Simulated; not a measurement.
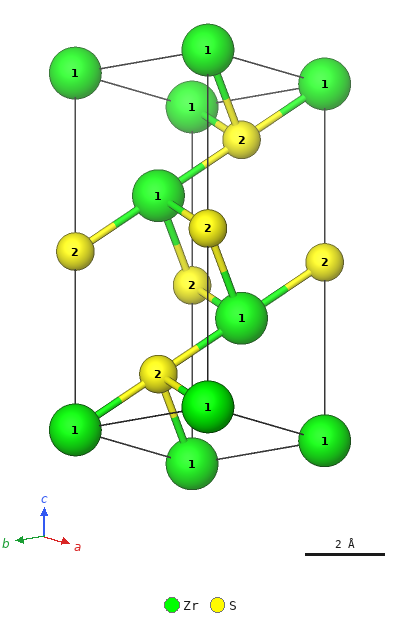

Fig. 1: The structure as given in the input (ball-and-stick view of the cell 3 times as large as that of the calculation, set on its symmetry axes, seen at an oblique angle; atoms are numbered from 1 in the order of the input). Near neighbours in the crystal (not all of them lie inside the picture): Zr has 6 S at 2.70 Å; S has 6 Zr at 2.70 Å.

**Single-point calculation of ZrS**

The run: single-point calculation of ZrS (R-3m, 2 atoms in the cell). Method and program: DFT LDA, scalar-relativistic, plane waves, PAW, PAW set soft_1, no spin polarisation.

The structure derives from an entry of the Crystallography Open Database. Figures and captions count atoms from 1; the log counts them from 0 in places.

The input:
```yaml
crystal:
  lattice:
    - [0.1662495586, 2.7829792318, 2.7829792318]
    - [2.7829792318, 0.1662495586, 2.7829792318]
    - [2.7829792318, 2.7829792318, 0.1662495586]
  atoms:
    - { symbol: Zr, position: [0.0, 0.0, 0.0] }
    - { symbol: S, position: [0.5, 0.5, 0.5] }
basis:
  ecutwfc: 420
kpoints:
  mp_grid: { grid: [16, 16, 16] }
hamiltonian:
  xc: lda
  pseudopotentials: { kind: paw, paw: { folder: soft_1 } }
scf:
  occupations: { method: gaussian, width: 0.15 }
output:
  forces: true
  stress: true
  eigenvalues: true
  write_density: true
  write_potential: true
  elf: true
  volumetric_format: npy
```

Run as:
```bash
dft run input.yaml --threads 1 --pin off --max-ram 2048MiB --backend cpu --events-out ev --progress --plain --runs-dir out
```

What the program printed:
```
Warning: [file] the record states the generating functional pbe (its physics header spells it `PBE`), which answers neither for hamiltonian.xc's functional nor for the lda family's — results may be inconsistent (PPs are generated against a specific XC)
Warning: [file] the record states the generating functional pbe (its physics header spells it `PBE`), which answers neither for hamiltonian.xc's functional nor for the lda family's — results may be inconsistent (PPs are generated against a specific XC)
Engine: dft, x86_64-unknown-linux-gnu
Pseudopotentials: kind: paw
Pseudopotential: Zr, paw, valence charge 12, recommended cutoff 420 eV (normal), [file]
Pseudopotential: S, paw, valence charge 6, recommended cutoff 420 eV (normal), [file]
Functional definition: SPW92
  exchange = slater_x
  correlation = pw_c
Crystal: 2 atoms, lattice volume = 39.250 Å³
Basis set: ecut = 420 eV, 773 PW (Γ)
Bands: 13, of which v1, the nominal top of the filled ones, is band 9 counted from 1 (8 counted from 0)
Symmetry: 12 space group operations
Space group: R-3m (ITA 166), of the structure as read, at distance tolerance 3.4e-5 Å
k-points: 417 of 4096
Non-local potential: Zr, projectors of the file, l = 0: 3, l = 1: 2, l = 2: 2, l = 3: 1
Non-local potential: S, projectors of the file, l = 0: 2, l = 1: 2, l = 2: 1
PAW form: soft (Blöchl's): semilocal exchange-correlation on the pseudo side does not see the compensation charge
PAW frozen core: Zr, regenerated for the run's functional, and the local potential with it (the file was generated under x = pbe(κ = 0.804, μ = 0.2195149727645171), c = pbe(β = 0.06672455060314922))
PAW frozen core: S, regenerated for the run's functional, and the local potential with it (the file was generated under x = pbe(κ = 0.804, μ = 0.2195149727645171), c = pbe(β = 0.06672455060314922))
PAW one-centre angular grid: Zr, 590 points (default); XC on 64 Gauss nodes
PAW one-centre angular grid: S, 110 points (default); XC on 64 Gauss nodes
Initial density: superposition of atomic densities (chi_scale 0.1, normalization cell, long waves kept (reshape's long-wave potential 0.00 eV rms))
Initial wavefunctions: pseudopotential atomic-orbital guess
Functional: x = slater, c = lda
SCF iter   1: F=—  HF=-4949.999381 eV  |F-HF|=—  |Δ(HF+E_count)|=         —  Δρ=2.90e-2  dr2=4.70e-1  ethr=3.10e-3  ⟨swp⟩=6.1  Hψ=75554  notcnv=0
automatic band count: the SCF goes on with 17 bands, as 13 were too few: the levels above may hold too much charge
preconditioner: auto → Kerker (q_TF=auto, 2.396 Å⁻¹)  [metal: Δε(μ)=0.001 eV  Ē_g=10.515 eV  σ=0.150 eV  W_gap=0.00  n_scr=14 (ndim 8)  ℏωp=18.7 eV  f_vac=0.000  D(μ)=1.67/eV (n_scr^D=14)]
SCF iter   2: F=—  HF=-4949.886567 eV  |F-HF|=—  |Δ(HF+E_count)|=   1.13e-1  Δρ=1.16e-2  dr2=6.50e-2  ethr=2.61e-3  ⟨swp⟩=2.0  Hψ=11995  notcnv=0  defer=1015
SCF iter   3: F=—  HF=-4949.866538 eV  |F-HF|=—  |Δ(HF+E_count)|=   2.00e-2  Δρ=2.72e-3  dr2=3.23e-3  ethr=3.61e-4  ⟨swp⟩=2.2  Hψ=7825  notcnv=0  defer=1034
SCF iter   4: F=—  HF=-4949.865425 eV  |F-HF|=—  |Δ(HF+E_count)|=   1.11e-3  Δρ=4.94e-4  dr2=1.20e-4  ethr=1.80e-5  ⟨swp⟩=2.3  Hψ=8851  notcnv=0  defer=1034
SCF iter   5: F=—  HF=-4949.865393 eV  |F-HF|=—  |Δ(HF+E_count)|=   3.19e-5  Δρ=1.14e-4  dr2=5.93e-6  ethr=6.68e-7  ⟨swp⟩=2.1  Hψ=8771  notcnv=0  defer=1034
SCF iter   6: F=—  HF=-4949.865393 eV  |F-HF|=—  |Δ(HF+E_count)|=   4.32e-7  Δρ=2.61e-5  dr2=3.16e-7  ethr=3.29e-8  ⟨swp⟩=2.4  Hψ=9259  notcnv=0  defer=1034
SCF iter   7: F=-4949.865393 eV  HF=-4949.865393 eV  |F-HF|=4.03e-10  |Δ(HF+E_count)|=   5.14e-8  Δρ=3.23e-6  dr2=3.00e-9  ethr=5.56e-10  ⟨swp⟩=13.9  Hψ=47951  notcnv=0
SCF 1 converged in 7 iterations: F = -4949.865393 eV  dr2 = 3.00e-9
  greatest PAW one-centre occupation: 0.993 electrons in one spin orbital (limit 2), on the Zr atom at site 0 (counted from 0), in its partial waves of l = 0
```

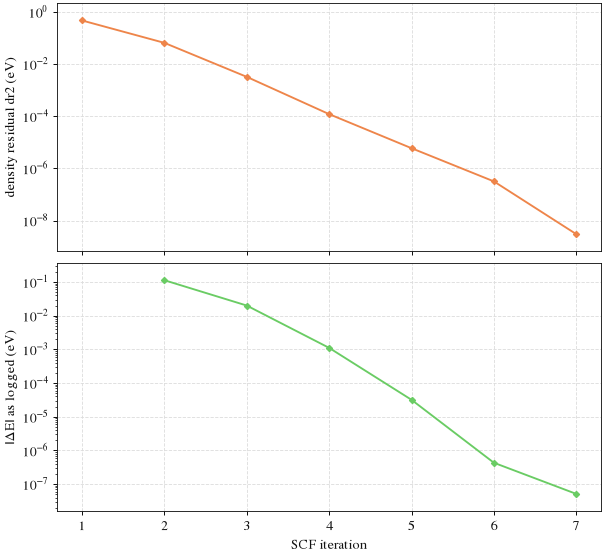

Fig. 2: Convergence of the self-consistent field: density residual dr2 and size of the energy change against the SCF iteration. The residual falls at every step.

```
SCF converged after 7 iterations
Free energy (F): -4949.865393 eV
Harris-Foulkes:  -4949.865393 eV  (|F-HF|=4.03e-10)
Internal energy: -4949.847437 eV  (E = F + TS)
E sigma→0 (E₀):  -4949.856415 eV
Entropy (-TS):   -0.017956 eV (-8.978 meV/atom)
Fermi energy:    12.978077 eV
--- Per-component energies (eV) ---
  E_band       = -98.684531
  E_kinetic    = 422.566843
  E_local      = -733.525151  (includes V_loc(G=0)·N_el)
  E_nonlocal   = 113.558061
  E_hartree    = 236.099019
  E_xc         = -242.200489
  E_vxc        = -266.036051  (∫ρ·V_xc dr)
  E_paw        = -3435.605469  (= ΣΔE_a)
  E_vpaw       = -107.445485  (= ΣTr[D̂ρ^β])
  E_aug_tail   = -0.000024  (compensation charges beyond the density's cutoff)
  E_ewald      = -1311.263824
  E_core_change = 0.523598  (= ΣΔE_core)
  E_smearing   = -0.017956  (= −TS)
  E_closure    = 0.000000  (closes the sum)
  Σ components = -4949.865393   (vs F -4949.865393, Δ=0.00e0)
--- Forces (eV/Å), atoms counted from 1 ---
  atom   1  Zr     0.00000000     0.00000000     0.00000000
  atom   2  S      0.00000000     0.00000000    -0.00000000
  max |Σ_I F_I| component: 2.10e-30 eV/Å
--- Stress (GPa, compression-positive) ---
      -16.466872      -1.181471      -1.181471
       -1.181471     -16.466872      -1.181471
       -1.181471      -1.181471     -16.466872
  P = ⅓ Tr σ = -16.4669 GPa (-164.669 kbar)
--- Band table (eV; the first three rows and the last of 417) ---
  k-point 0: bands = ["-37.0122", "-15.0855", "-14.9815", "-14.9815", "-2.3603", "9.2534", "9.7829", "9.7829", "11.2380", "12.0574", "12.0574", "12.4966", "12.4966", "14.2649", "20.2758", "24.1812", "24.4907"]
  k-point 1: bands = ["-37.0114", "-15.0864", "-14.9916", "-14.9830", "-2.3169", "9.0812", "9.4845", "9.6067", "11.3368", "12.1254", "12.1297", "12.7114", "12.7454", "14.5178", "20.4355", "23.9916", "24.1772"]
  k-point 2: bands = ["-37.0092", "-15.0898", "-15.0194", "-14.9873", "-2.1911", "8.6674", "8.8256", "9.2121", "11.5772", "12.2511", "12.3255", "13.2812", "13.3556", "15.1646", "20.8141", "23.2201", "23.7994"]
  k-point 416: bands = ["-37.0008", "-15.2887", "-14.9945", "-14.9945", "-1.2142", "5.4028", "7.8399", "7.8399", "14.0459", "14.0459", "14.1221", "15.2237", "17.4874", "17.4874", "18.9782", "18.9782", "21.1874"]
```

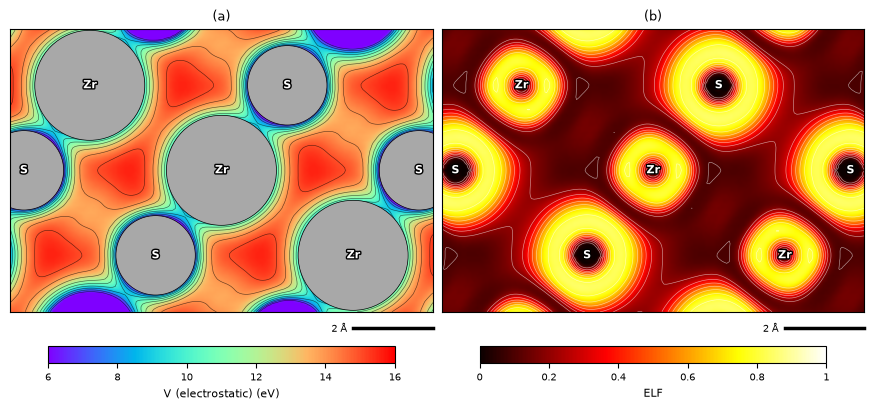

Fig. 3: (a) electrostatic potential energy of an electron; (b) electron localisation function on the (110) plane of the conventional cell. Grey discs, where drawn, cover atomic cores. Atoms in the plane: Zr and S. Zr–S (2.70 Å): the ELF is about 0.25 at the midpoint; a polar contact without a shared pair, in a metal. The strong features right at Zr lie inside the PAW spheres (semicore, d or f shells) and say nothing about bonding. Outside the cores the potential energy rises away from the atoms and is highest about 2.2 Å from the nearest atoms; outside the discs it spans about 10 eV, and its zero is arbitrary. Core electrons are frozen (PAW), so the fields are smoothed inside the atomic spheres.

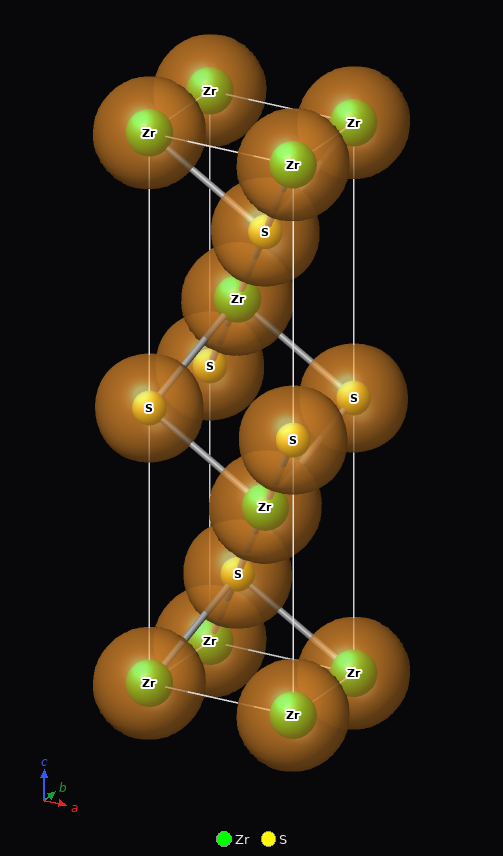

Fig. 4: Isosurface of the valence charge density (pseudo) at 0.6 e/Å³ (orange), seen slightly off an axis. Sticks mark near contacts. The outline is the cell set on symmetry axes. At this value the density breaks into separate islands; it holds about 60 % of the electrons treated as valence (semicore included). It is pinched off along the Zr–S (2.70 Å) contacts. On the grid the lowest density along these lines, outside the cores, is 0.29 e/Å³ (Zr–S, 2.70 Å).

Summary:

| quantity | value |
| --- | --- |
| outcome | converged |
| space group (tolerance 0.01 Å) | R-3m (166) |
| electrons treated | 18 |
| free energy | −4949.8654 eV |
| Fermi energy | 12.978 eV |
| gap on the k-point mesh | none (metallic) |
| pressure | −16.47 GPa |
| largest force (length of the vector) | under 0.001 eV/Å |
| hardware | 1 thread of Intel Xeon @ 2.50GHz (Skylake/Cascade Lake), 12 GiB of memory available, shared host |
| wall time | 36 s |
| peak memory | 0.54 GiB |

Remarks:

The program warns: the PAW datasets were made with another functional. The cell is under a tension of 16.5 GPa at this level, so it is not at its equilibrium volume.
